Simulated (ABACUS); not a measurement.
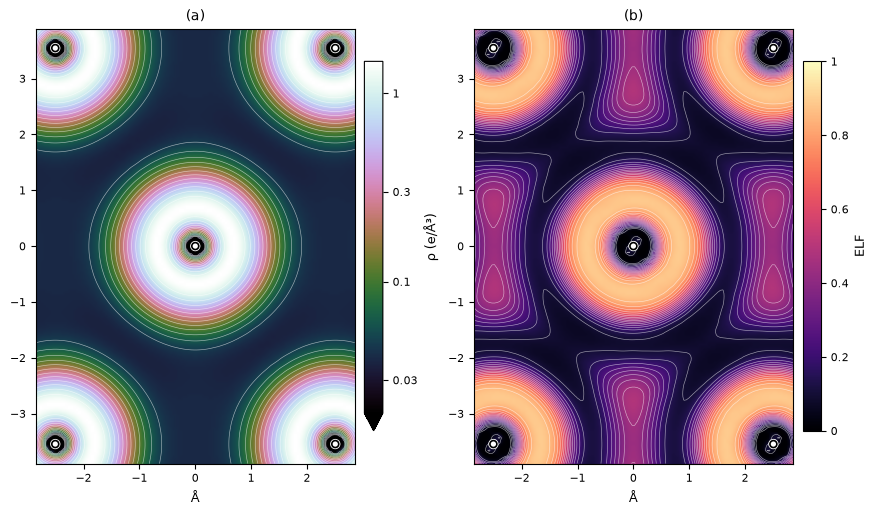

Ba. (a) valence electron density; (b) ELF on the (101̄) plane of the conventional cell. Circles mark the nuclei in the plane (Ba).

Space group Im-3m.

Level of theory: Kohn-Sham DFT of a periodic cell, PBE, unnamed-code NC PBE in ABACUS 3.10.1.

In a pseudopotential calculation such maps are meaningful between the atoms, not at the nuclei.

```cif
data_structure
_symmetry_space_group_name_H-M 'P 1'
_symmetry_Int_Tables_number 1
_cell_length_a 5.0130
_cell_length_b 5.0130
_cell_length_c 5.0130
_cell_angle_alpha 90.000
_cell_angle_beta 90.000
_cell_angle_gamma 90.000
_cell_volume 125.98
loop_
_atom_site_label
_atom_site_type_symbol
_atom_site_fract_x
_atom_site_fract_y
_atom_site_fract_z
_atom_site_occupancy
Ba1 Ba 0.00000 0.00000 0.00000 1
Ba2 Ba 0.50000 0.50000 0.50000 1
```

Describe what can be read from this map.

Answer.
- Atoms in the plane: Ba.
- Ba–Ba (4.34 Å): ρ at the midpoint is about 0.04 e/Å³; the ELF is about 0.10 at the midpoint (no shared electron pair shows on this line).
- Between the atoms the lowest density in this plane is 0.04 e/Å³.
- The features right at Ba lie inside the core regions, where the map follows smoothed inner orbitals and isn't to be read closely.

Run time: the PBE band structure behind this needed 11 s on 4 MPI ranks of Intel Xeon Platinum 8259CL (Skylake/Cascade Lake). The host was shared with other jobs, which can slow a run.
